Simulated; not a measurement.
# PbF₄ seen along its three axes

PbF₄, tetragonal, space group I4/mmm (No. 139), a = 4.294 Å and c = 7.963 Å. Cell and atoms were relaxed with r²SCAN.

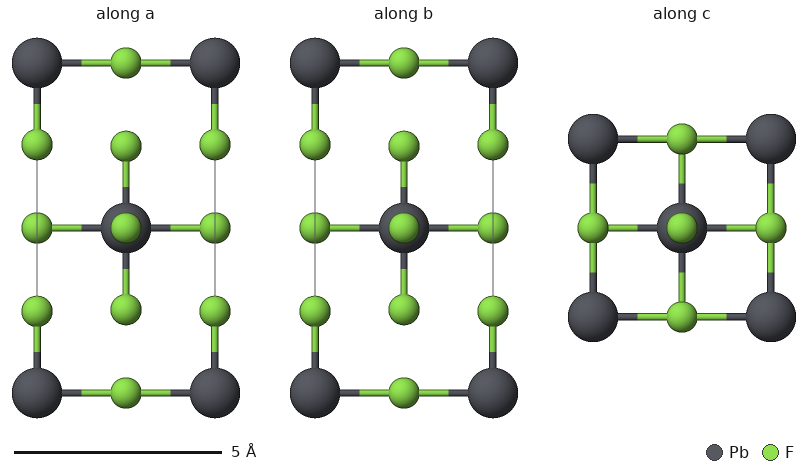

Down c the outline of the cell is a square, 4.29 Å on a side. The other two views show the cell's height c = 7.96 Å.

Atoms that lie behind one another merge in such a view: the 31 balls drawn show at 15 places down a, 15 places down b and 9 places down c.

The structure is taken as given: this run doesn't tell whether it is the form that the compound takes at room conditions.

The run (cell relaxation, r2SCAN, PbF4, 5 atoms, k-mesh 9×9×9, cutoff 500 eV) took 2.3 min on 1 thread of Arm Neoverse N1, shared host.
